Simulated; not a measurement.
# LaBe13: from the listed structure to its properties, part 2 of 3

The task, for LaBe13: relax cell and atoms and compute bands, density of states and charges.

DFT r2SCAN, scalar-relativistic, plane waves, PAW.

### 3 Full relaxation

input.yaml: that of step 2 with these lines changed.

```diff
@@ -37,3 +37,3 @@
 kpoints:
-  mp_grid: { grid: [4, 4, 4] }
+  mp_grid: { grid: [6, 6, 6] }
 hamiltonian:
@@ -46 +46,10 @@
   eigenvalues: true
+  write_density: true
+  write_potential: true
+  elf: true
+  volumetric_format: npy
+relax:
+  adjacent_minimum: "off"
+  f_tol: 0.005
+  max_steps: 80
+  cell: { stress_tol: 0.05 }
```

Started as:

```bash
dft run input.yaml --threads 8 --pin off --max-ram 22528MiB --backend cpu --events-out ev --progress --plain --runs-dir out
```

Log:

```text
Warning: RAYON_NUM_THREADS=8 ignored (pool sized by the plan → 8); use --threads N
Engine: dft, aarch64-unknown-linux-gnu
Pseudopotentials: kind: paw
Pseudopotential: La, paw, valence charge 11, recommended cutoff 500 eV (meta_gga), La.paw
Pseudopotential: Be, paw, valence charge 2, recommended cutoff 500 eV (meta_gga), Be.paw
Functional definition: r2SCAN
  parameter k0 = 0.174
  parameter k1 = 0.065
  parameter a1 = 4.9479
  exchange = r2scan_x(k0 = k0, k1 = k1, a1 = a1)
  correlation = r2scan_c
Crystal: 28 atoms, lattice volume = 281.822 Å³
Basis set: ecut = 500 eV, 7239 PW (Γ), exchange–correlation on 216×216×216 points (64 copies of the dense FFT grid, shifted against one another)
Bands: 65, of which v1, the nominal top of the filled ones, is band 37 counted from 1 (36 counted from 0)
Symmetry: 48 space group operations
Space group: Fm-3c (ITA 226), of the structure as read, at distance tolerance 6.6e-5 Å
k-points: 16 of 216
Non-local potential: La, projectors of the file, l = 0: 3, l = 1: 2, l = 2: 2, l = 3: 3
Non-local potential: Be, projectors of the file, l = 0: 2, l = 1: 2, l = 2: 1
PAW form: soft (Blöchl's): semilocal exchange-correlation on the pseudo side does not see the compensation charge
PAW frozen core: La, regenerated for the run's functional (the file was generated under x = pbe(κ = 0.804, μ = 0.2195149727645171), c = pbe(β = 0.06672455060314922))
PAW frozen core: Be, regenerated for the run's functional (the file was generated under x = pbe(κ = 0.804, μ = 0.2195149727645171), c = pbe(β = 0.06672455060314922))
PAW one-centre angular grid: La, 974 points (default); XC on 160 Gauss nodes
PAW one-centre angular grid: Be, 302 points (default); XC on 255 of its mesh's 2635 points in the sphere
Initial density: superposition of atomic densities (neutral atoms: chi_scale 0, normalization atom), corrected by the library's trained network
Initial wavefunctions: pseudopotential atomic-orbital guess
Functional: x = r2scan, c = r2scan; τ floored in thin density (d = 2e-4 eV/Å³)
SCF iter   1: F=—  HF=-14959.827448 eV  |F-HF|=—  |Δ(HF+E_count)|=         —  Δρ=4.42e-3  dr2=5.93e-2  dr2_τ=6.73e-1  ethr=1.77e-3  ⟨swp⟩=9.9  Hψ=7521  notcnv=0  defer=70
preconditioner: auto → Kerker (q_TF=auto, 2.183 Å⁻¹)  [metal: Δε(μ)=0.080 eV  Ē_g=9.418 eV  σ=0.100 eV  W_gap=0.42  n_scr=58 (ndim 8)  ℏωp=18.5 eV  f_vac=0.000  D(μ)=4.83/eV (n_scr^D=26)]
SCF iter   2: F=—  HF=-14960.097280 eV  |F-HF|=—  |Δ(HF+E_count)|=   2.70e-1  Δρ=3.03e-3  dr2=2.30e-2  dr2_τ=5.38e-4  ethr=8.01e-5  ⟨swp⟩=2.0  Hψ=1902  notcnv=0  defer=338
SCF iter   3: F=—  HF=-14960.099214 eV  |F-HF|=—  |Δ(HF+E_count)|=   1.93e-3  Δρ=2.89e-4  dr2=2.72e-4  dr2_τ=1.52e-4  ethr=3.11e-5  ⟨swp⟩=2.0  Hψ=1404  notcnv=0  defer=338
SCF iter   4: F=—  HF=-14960.099602 eV  |F-HF|=—  |Δ(HF+E_count)|=   3.88e-4  Δρ=1.01e-4  dr2=3.57e-5  dr2_τ=3.07e-6  ethr=3.68e-7  ⟨swp⟩=2.0  Hψ=1299  notcnv=0  defer=338
SCF iter   5: F=—  HF=-14960.099579 eV  |F-HF|=—  |Δ(HF+E_count)|=   2.34e-5  Δρ=2.19e-5  dr2=2.26e-6  dr2_τ=1.47e-7  ethr=4.83e-8  ⟨swp⟩=2.6  Hψ=1418  notcnv=0  defer=338
SCF iter   6: F=—  HF=-14960.099579 eV  |F-HF|=—  |Δ(HF+E_count)|=   2.87e-8  Δρ=4.54e-6  dr2=1.48e-7  dr2_τ=4.00e-9  ethr=3.06e-9  ⟨swp⟩=2.4  Hψ=1352  notcnv=0  defer=338
SCF iter   7: F=-14960.099579 eV  HF=-14960.099579 eV  |F-HF|=5.73e-9  |Δ(HF+E_count)|=   1.50e-9  Δρ=1.35e-6  dr2=1.11e-8  dr2_τ=1.26e-10  ethr=1.35e-10  ⟨swp⟩=15.8  Hψ=8007  notcnv=0
SCF 1 converged in 7 iterations: F = -14960.099579 eV  dr2 = 1.11e-8
relax step   1: F+E_penalty+E_count = -14960.09957865 eV  Δ(F+E_penalty+E_count) = +0.000e0 eV  max|allowed force component| = 5.130e-2 eV/Å  Δτ_max = 0.0000 Å  P = -0.079 GPa  Ω = 281.822 Å³  (7 SCF iters, dr2 threshold 1.00e-7 eV, accepted)
Crystal: 28 atoms, lattice volume = 282.285 Å³
Initial density: handed on by an earlier stage of this run
Initial wavefunctions: those handed on with the density
iter 1 solved again at ethr=7.17e-6 eV; its pass at ethr=3.10e-3 eV (dr2=5.31e-3 eV) is discarded
SCF iter   1: F=—  HF=-14960.104369 eV  |F-HF|=—  |Δ(HF+E_count)|=         —  Δρ=5.90e-4  dr2=4.80e-3  dr2_τ=1.42e-4  ethr=7.17e-6  ⟨swp⟩=2.0  Hψ=3767  notcnv=0
preconditioner: auto → Kerker (q_TF=auto, 2.183 Å⁻¹)  [metal: Δε(μ)=0.069 eV  Ē_g=9.326 eV  σ=0.100 eV  W_gap=0.35  n_scr=58 (ndim 8)  ℏωp=18.5 eV  f_vac=0.000  D(μ)=4.91/eV (n_scr^D=26)]
SCF iter   2: F=—  HF=-14960.103716 eV  |F-HF|=—  |Δ(HF+E_count)|=   6.54e-4  Δρ=3.52e-4  dr2=1.61e-3  dr2_τ=4.46e-6  ethr=6.49e-6  ⟨swp⟩=1.0  Hψ=1040  notcnv=0
SCF iter   3: F=—  HF=-14960.103267 eV  |F-HF|=—  |Δ(HF+E_count)|=   4.49e-4  Δρ=3.36e-5  dr2=5.40e-6  dr2_τ=6.24e-7  ethr=2.17e-6  ⟨swp⟩=2.0  Hψ=1398  notcnv=0
SCF iter   4: F=—  HF=-14960.103236 eV  |F-HF|=—  |Δ(HF+E_count)|=   3.14e-5  Δρ=1.17e-5  dr2=5.89e-7  dr2_τ=9.96e-9  ethr=7.30e-9  ⟨swp⟩=2.0  Hψ=1648  notcnv=0
SCF iter   5: F=-14960.103236 eV  HF=-14960.103236 eV  |F-HF|=2.70e-9  |Δ(HF+E_count)|=   2.87e-8  Δρ=1.66e-6  dr2=1.13e-8  dr2_τ=1.05e-9  ethr=2.22e-10  ⟨swp⟩=13.6  Hψ=7351  notcnv=0
SCF 2 converged in 5 iterations: F = -14960.103236 eV  dr2 = 1.13e-8
relax step   2: F+E_penalty+E_count = -14960.10323561 eV  Δ(F+E_penalty+E_count) = -3.657e-3 eV  max|allowed force component| = 1.621e-2 eV/Å  Δτ_max = 0.0046 Å  P = -0.188 GPa  Ω = 282.285 Å³  energy of the carried Pulay correction = -3.736e-5 eV  (5 SCF iters, dr2 threshold 1.64e-7 eV, accepted)
Crystal: 28 atoms, lattice volume = 281.863 Å³
iter 1 solved again at ethr=1.97e-6 eV; its pass at ethr=3.10e-3 eV (dr2=1.46e-3 eV) is discarded
SCF iter   1: F=—  HF=-14960.104231 eV  |F-HF|=—  |Δ(HF+E_count)|=         —  Δρ=3.00e-4  dr2=1.33e-3  dr2_τ=4.03e-5  ethr=1.97e-6  ⟨swp⟩=2.1  Hψ=3500  notcnv=0
preconditioner: auto → Kerker (q_TF=auto, 2.183 Å⁻¹)  [metal: Δε(μ)=0.063 eV  Ē_g=9.331 eV  σ=0.100 eV  W_gap=0.32  n_scr=58 (ndim 8)  ℏωp=18.5 eV  f_vac=0.000  D(μ)=4.90/eV (n_scr^D=26)]
SCF iter   2: F=—  HF=-14960.104053 eV  |F-HF|=—  |Δ(HF+E_count)|=   1.79e-4  Δρ=1.79e-4  dr2=4.84e-4  dr2_τ=9.54e-7  ethr=1.80e-6  ⟨swp⟩=1.0  Hψ=1040  notcnv=0
SCF iter   3: F=—  HF=-14960.103933 eV  |F-HF|=—  |Δ(HF+E_count)|=   1.20e-4  Δρ=1.53e-5  dr2=8.20e-7  dr2_τ=6.98e-8  ethr=6.54e-7  ⟨swp⟩=2.0  Hψ=1371  notcnv=0
SCF iter   4: F=—  HF=-14960.103905 eV  |F-HF|=—  |Δ(HF+E_count)|=   2.81e-5  Δρ=4.85e-6  dr2=1.19e-7  dr2_τ=2.63e-9  ethr=1.19e-10  ⟨swp⟩=13.2  Hψ=7731  notcnv=0
SCF iter   5: F=-14960.103905 eV  HF=-14960.103905 eV  |F-HF|=2.78e-10  |Δ(HF+E_count)|=   4.19e-9  Δρ=7.46e-7  dr2=1.85e-9  dr2_τ=2.31e-10  ethr=1.19e-10  ⟨swp⟩=7.1  Hψ=4508  notcnv=0
SCF 3 converged in 5 iterations: F = -14960.103905 eV  dr2 = 1.85e-9
relax step   3: F+E_penalty+E_count = -14960.10390473 eV  Δ(F+E_penalty+E_count) = -6.691e-4 eV  max|allowed force component| = 7.923e-4 eV/Å  Δτ_max = 0.0019 Å  P = +0.006 GPa  Ω = 281.863 Å³  energy of the carried Pulay correction = -3.261e-6 eV  (5 SCF iters, dr2 threshold 8.80e-8 eV, accepted)
Initial wavefunctions: pseudopotential atomic-orbital guess (no wavefunctions were taken with the density)
iter 1 solved again at ethr=1.76e-9 eV; its pass at ethr=3.10e-3 eV (dr2=1.30e-6 eV) is discarded
SCF iter   1: F=—  HF=-14960.103911 eV  |F-HF|=—  |Δ(HF+E_count)|=         —  Δρ=7.81e-7  dr2=1.86e-9  dr2_τ=3.19e-10  ethr=1.76e-9  ⟨swp⟩=5.0  Hψ=11134  notcnv=0
preconditioner: auto → Kerker (q_TF=auto, 2.183 Å⁻¹)  [metal: Δε(μ)=0.068 eV  Ē_g=9.325 eV  σ=0.100 eV  W_gap=0.35  n_scr=58 (ndim 8)  ℏωp=18.5 eV  f_vac=0.000  D(μ)=4.89/eV (n_scr^D=26)]
SCF iter   2: F=—  HF=-14960.103912 eV  |F-HF|=—  |Δ(HF+E_count)|=   1.14e-6  Δρ=5.08e-7  dr2=7.61e-10  dr2_τ=3.56e-11  ethr=2.51e-12  ⟨swp⟩=2.2  Hψ=1574  notcnv=0
SCF iter   3: F=-14960.103912 eV  HF=-14960.103912 eV  |F-HF|=1.82e-11  |Δ(HF+E_count)|=  3.24e-10  Δρ=6.26e-8  dr2=2.63e-11  dr2_τ=1.05e-11  ethr=1.00e-12  ⟨swp⟩=9.9  Hψ=5884  notcnv=0
SCF 4 converged in 3 iterations: F = -14960.103912 eV  dr2 = 2.63e-11
relax step   4: F+E_penalty+E_count = -14960.10391183 eV  Δ(F+E_penalty+E_count) = -7.098e-6 eV  max|allowed force component| = 8.008e-4 eV/Å  Δτ_max = 0.0000 Å  P = +0.005 GPa  Ω = 281.863 Å³  stress off target by 5.40e-3 GPa  SCF on the basis re-selected at this cell (its energy is not comparable with the rows above)  (3 SCF iters)
basis re-selected at this cell: Δ(F+E_penalty+E_count) = -7.098e-6 eV, ΔP = -0.000 GPa vs the last step (what re-selecting the basis moved, of the pressure what is left beyond the Pulay correction that the steps carried, after the strain that the cell walked since its last selection, with what the two solves' SCF thresholds leave and, on support functions, any second-order correction that the steps lacked; it is no measure of the basis error at this ecutwfc). This SCF's stress stands 5.40e-3 GPa from its target on what of the cell is left free (relax.cell.stress_tol is 5.00e-2 GPa) and its largest allowed force component is 8.01e-4 eV/Å (relax.f_tol is 5.00e-3 eV/Å): within both
SCF converged after 3 iterations
Free energy (F): -14960.103912 eV
Harris-Foulkes:  -14960.103912 eV  (|F-HF|=1.82e-11)
Internal energy: -14960.079450 eV  (E = F + TS)
E sigma→0 (E₀):  -14960.091681 eV
Entropy (-TS):   -0.024462 eV (-0.874 meV/atom)
Fermi energy:    8.200404 eV
--- Per-component energies (eV) ---
  E_band       = 40.907885
  E_kinetic    = 913.213178
  E_local      = -658.938882  (includes V_loc(G=0)·N_el)
  E_nonlocal   = 297.342189
  E_hartree    = 252.088177
  E_xc         = -753.654734
  E_vxc        = -894.678748  (∫ρ·V_xc dr)
  E_paw        = -12457.666273  (= ΣΔE_a)
  E_vpaw       = -158.444522  (= ΣTr[D̂ρ^β])
  E_aug_tail   = -0.000009  (compensation charges beyond the density's cutoff)
  E_vtau       = 38.238258  (kinetic-family band-sum trace: ∫τ·v_τ [+ j·A + Jᵃ·Aᵃ] dr)
  E_ewald      = -2552.287416
  E_core_change = -0.175678  (= ΣΔE_core)
  E_smearing   = -0.024462  (= −TS)
  E_closure    = 0.000000  (closes the sum)
  Σ components = -14960.103912   (vs F -14960.103912, Δ=0.00e0)
--- Forces (eV/Å), atoms counted from 1 ---
  atom   1  La    -0.00000000     0.00000000     0.00000000
  atom   2  La     0.00000000    -0.00000000    -0.00000000
  atom   3  Be     0.00000000    -0.00000000    -0.00000000
  atom   4  Be     0.00000000     0.00000000    -0.00000000
  atom   5  Be    -0.00046123    -0.00000000    -0.00080083
  atom   6  Be     0.00046123     0.00000000     0.00080083
  atom   7  Be     0.00046123    -0.00000000    -0.00080083
  atom   8  Be    -0.00046123     0.00000000     0.00080083
  atom   9  Be     0.00080083     0.00000000     0.00046123
  atom  10  Be    -0.00080083    -0.00000000    -0.00046123
  atom  11  Be    -0.00080083    -0.00000000     0.00046123
  atom  12  Be     0.00080083     0.00000000    -0.00046123
  atom  13  Be    -0.00080083    -0.00046123    -0.00000000
  atom  14  Be     0.00080083     0.00046123     0.00000000
  atom  15  Be    -0.00080083     0.00046123    -0.00000000
  atom  16  Be     0.00080083    -0.00046123     0.00000000
  atom  17  Be     0.00046123     0.00080083    -0.00000000
  atom  18  Be    -0.00046123    -0.00080083     0.00000000
  atom  19  Be     0.00046123    -0.00080083     0.00000000
  atom  20  Be    -0.00046123     0.00080083    -0.00000000
  atom  21  Be     0.00000000    -0.00080083    -0.00046123
  atom  22  Be    -0.00000000     0.00080083     0.00046123
  atom  23  Be     0.00000000    -0.00080083     0.00046123
  atom  24  Be    -0.00000000     0.00080083    -0.00046123
  atom  25  Be     0.00000000     0.00046123     0.00080083
  atom  26  Be    -0.00000000    -0.00046123    -0.00080083
  atom  27  Be    -0.00000000     0.00046123    -0.00080083
  atom  28  Be     0.00000000    -0.00046123     0.00080083
  max |Σ_I F_I| component: 2.56e-17 eV/Å
--- Stress (GPa, compression-positive) ---
        0.005401      -0.000000      -0.000000
       -0.000000       0.005401       0.000000
       -0.000000       0.000000       0.005401
  P = ⅓ Tr σ = 0.0054 GPa (0.054 kbar)
--- Band table (eV; the first three rows and the last of 16) ---
  k-point 0: bands = ["-24.5146", "-24.5097", "-8.1190", "-8.1190", "-8.1190", "-8.0440", "-8.0440", "-8.0440", "-2.2091", "-0.2768", "0.3796", "0.3796", "0.3796", "1.9269", "1.9269", "2.5510", "2.5510", "2.5510", "3.2654", "3.2654", "3.2654", "3.4228", "4.9137", "5.6808", "5.6808", "5.6808", "5.7195", "5.7195", "6.4104", "6.4104", "6.4104", "7.2151", "7.2151", "7.2151", "8.2604", "8.2604", "8.2604", "9.2544", "9.2544", "9.2544", "9.6347", "9.6347", "9.6347", "9.8226", "9.8226", "9.9734", "10.3981", "10.3981", "10.3981", "10.5782", "11.1516", "11.1516", "11.2960", "11.6403", "11.6403", "11.6403", "11.8041", "11.8041", "11.8041", "12.3578", "12.3578", "12.3578", "12.3779", "12.3779", "12.3779"]
  k-point 1: bands = ["-24.5142", "-24.5100", "-8.1156", "-8.1144", "-8.1144", "-8.0510", "-8.0494", "-8.0494", "-2.1072", "-0.5862", "0.4422", "0.4422", "0.7414", "1.6202", "1.6202", "2.0925", "2.9910", "2.9910", "3.0352", "3.3257", "3.3257", "3.9505", "5.2166", "5.2166", "5.3806", "5.7379", "5.7633", "5.7633", "6.3669", "6.3669", "6.4117", "6.7629", "7.1465", "7.1465", "7.7818", "8.1252", "8.1252", "8.6596", "8.8681", "8.8681", "9.6071", "9.6071", "9.9871", "10.2725", "10.4998", "10.4998", "10.5648", "10.6372", "10.6372", "10.9497", "11.3723", "11.5017", "11.5017", "11.6091", "11.7015", "11.7015", "11.8162", "11.8162", "11.8951", "12.3391", "12.3970", "12.3970", "12.4142", "12.4142", "12.4375"]
  k-point 2: bands = ["-24.5133", "-24.5109", "-8.1053", "-8.1015", "-8.1015", "-8.0684", "-8.0640", "-8.0640", "-1.8270", "-1.0174", "0.6193", "0.6193", "1.1160", "1.2228", "1.2228", "1.5608", "3.0948", "3.5195", "3.5195", "3.7528", "3.7528", "4.5315", "4.5315", "4.5612", "5.2732", "5.6567", "5.6567", "6.0187", "6.0580", "6.0580", "6.3692", "6.6447", "6.7904", "6.7904", "7.3076", "7.8699", "8.0364", "8.0364", "8.4207", "8.4207", "10.2270", "10.3332", "10.3332", "10.4132", "10.9233", "10.9233", "11.0034", "11.1713", "11.1713", "11.3642", "11.4646", "11.5159", "11.5793", "11.5793", "11.9132", "11.9132", "12.0800", "12.2324", "12.2324", "12.2754", "12.4903", "12.4903", "12.5978", "12.6649", "12.6649"]
  k-point 15: bands = ["-24.5125", "-24.5117", "-8.1435", "-8.1359", "-8.1085", "-8.0603", "-8.0339", "-8.0301", "-1.3309", "-1.1737", "-0.2189", "0.1546", "0.7473", "1.5202", "2.4613", "2.6397", "2.8837", "3.2062", "3.4099", "3.4187", "4.4109", "4.5017", "4.5677", "4.8377", "4.8435", "4.8849", "5.4272", "5.6190", "5.7123", "5.9055", "6.2066", "6.4482", "6.5529", "6.9511", "7.0973", "7.2259", "8.2816", "8.3585", "9.0215", "9.3401", "9.7479", "9.9330", "10.5042", "10.5296", "10.6620", "10.9931", "11.0644", "11.3234", "11.4529", "11.4583", "11.5537", "11.5628", "11.7126", "11.7252", "11.9051", "11.9591", "12.0503", "12.3432", "12.3468", "12.5379", "12.6131", "12.7995", "13.0678", "13.3531", "13.6073"]
--- Relaxed structure (3 steps of the walk, 3 accepted, 1 SCFs on fresh bases) ---
  F+E_penalty+E_count = -14960.10391183 eV   max|allowed force component| = 8.008e-4 eV/Å   (the final SCF, on the basis selected at the relaxed cell)
  cell:  # Å, volume = 281.8628 Å³
    - [-8.916901057567282e-35, 5.203983656837405, 5.203983656837405]
    - [5.203983656837405, 2.0381488131582358e-34, 5.203983656837405]
    - [5.203983656837405, 5.203983656837405, -2.547686016447793e-35]
  atoms:
    - { symbol: La, position: [0.25, 0.25, 0.25] }
    - { symbol: La, position: [0.7500000000000001, 0.7500000000000001, 0.7500000000000001] }
    - { symbol: Be, position: [0.5, 0.5, 0.5] }
    - { symbol: Be, position: [1.1161647312101667e-21, -3.3484941936303544e-21, -1.1161647312101299e-21] }
    - { symbol: Be, position: [0.7866382517555243, 0.5633627926452992, 0.21336174824447562] }
    - { symbol: Be, position: [0.21336174824447568, 0.4366372073547011, 0.7866382517555242] }
    - { symbol: Be, position: [0.5633627926452991, 0.7866382517555244, 0.436637207354701] }
    - { symbol: Be, position: [0.43663720735470096, 0.2133617482444758, 0.5633627926452991] }
    - { symbol: Be, position: [0.2866382517555244, 0.9366372073547011, 0.7133617482444756] }
    - { symbol: Be, position: [0.7133617482444757, 0.06336279264529909, 0.2866382517555242] }
    - { symbol: Be, position: [0.9366372073547011, 0.28663825175552443, 0.06336279264529887] }
    - { symbol: Be, position: [0.06336279264529904, 0.7133617482444758, 0.9366372073547009] }
    - { symbol: Be, position: [0.21336174824447562, 0.7866382517555243, 0.5633627926452991] }
    - { symbol: Be, position: [0.7866382517555242, 0.21336174824447568, 0.4366372073547011] }
    - { symbol: Be, position: [0.4366372073547009, 0.5633627926452991, 0.7866382517555244] }
    - { symbol: Be, position: [0.5633627926452991, 0.43663720735470096, 0.21336174824447585] }
    - { symbol: Be, position: [0.7133617482444756, 0.2866382517555244, 0.9366372073547011] }
    - { symbol: Be, position: [0.28663825175552426, 0.7133617482444757, 0.06336279264529909] }
    - { symbol: Be, position: [0.06336279264529893, 0.9366372073547011, 0.2866382517555244] }
    - { symbol: Be, position: [0.9366372073547009, 0.06336279264529904, 0.7133617482444758] }
    - { symbol: Be, position: [0.5633627926452992, 0.21336174824447562, 0.7866382517555242] }
    - { symbol: Be, position: [0.4366372073547011, 0.7866382517555242, 0.21336174824447574] }
    - { symbol: Be, position: [0.7866382517555244, 0.4366372073547009, 0.563362792645299] }
    - { symbol: Be, position: [0.2133617482444758, 0.5633627926452991, 0.43663720735470096] }
    - { symbol: Be, position: [0.9366372073547011, 0.7133617482444756, 0.2866382517555244] }
    - { symbol: Be, position: [0.06336279264529909, 0.28663825175552426, 0.7133617482444758] }
    - { symbol: Be, position: [0.28663825175552443, 0.06336279264529893, 0.9366372073547011] }
    - { symbol: Be, position: [0.7133617482444758, 0.9366372073547009, 0.06336279264529909] }
```

Wall time 26 s (8 threads of Arm Neoverse V2, shared host); peak memory 2.3 GiB.

Relaxation path:

```csv
step,E - E(step 1) (eV/cell),largest force component (eV/Å),pressure (GPa),volume (Å³)
1,0.0000,0.0513,-0.08,281.82
2,-0.0037,0.0162,-0.19,282.28
3,-0.0043,0.0008,0.01,281.86
4,-0.0043,0.0008,0.01,281.86
```

Step 1 is the start. Step 4 repeats the geometry before it on a plane-wave basis chosen anew for that cell, so its energy need not be comparable with the rows above.

|  | before | after | change |
| --- | --- | --- | --- |
| a (Å) | 7.359 | 7.360 | 0.0 % |
| b (Å) | 7.359 | 7.360 | 0.0 % |
| c (Å) | 7.359 | 7.360 | 0.0 % |
| volume (Å³/atom) | 10.07 | 10.07 | 0.0 % |
| shortest distance (Å) | 2.165 | 2.160 | -0.2 % |
| space group (0.01 Å) | Fm-3c | Fm-3c | same |

The run keeps the 48 symmetry operations of the start, so it could not have lowered the symmetry.

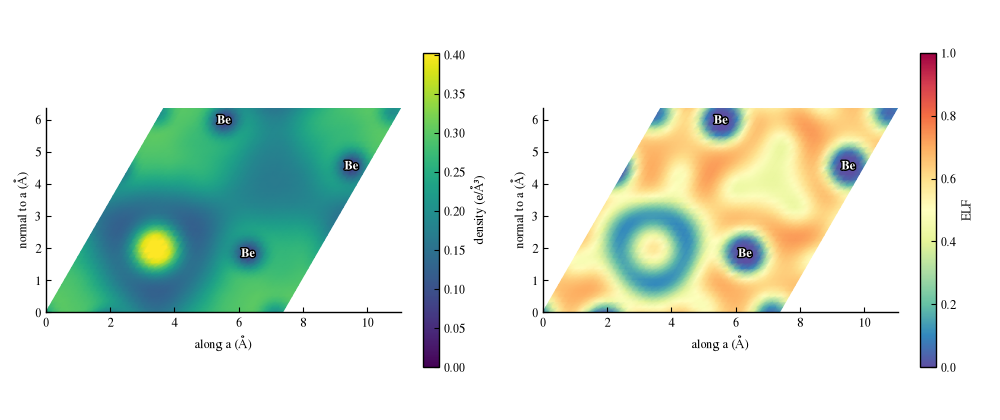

Density (left) and ELF (right) in a lattice plane of the grid's cell (edges 7.36 and 7.36 Å, at 0.063 of the third edge), which holds Be. Only atoms in the plane are labelled; the density scale stops at 0.40 e/Å³. Both are smooth fields of the valence electrons: close to the nuclei they are not physical.

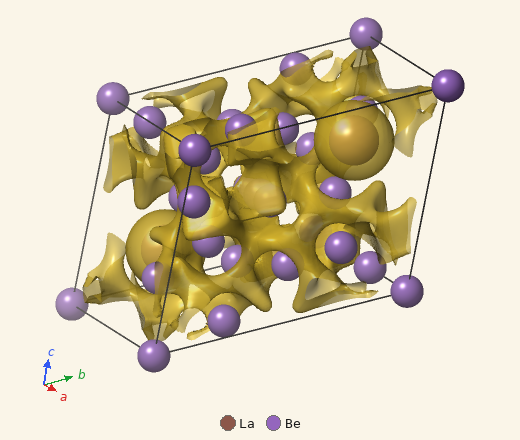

Surface of ELF = 0.65, drawn in one cell.

Outside the cores ELF peaks at 0.74 on the Be–Be line, 1.1 Å from Be; 0.71 between the atoms, 1.2 Å from Be.

(Continued in part 3 of 3.)
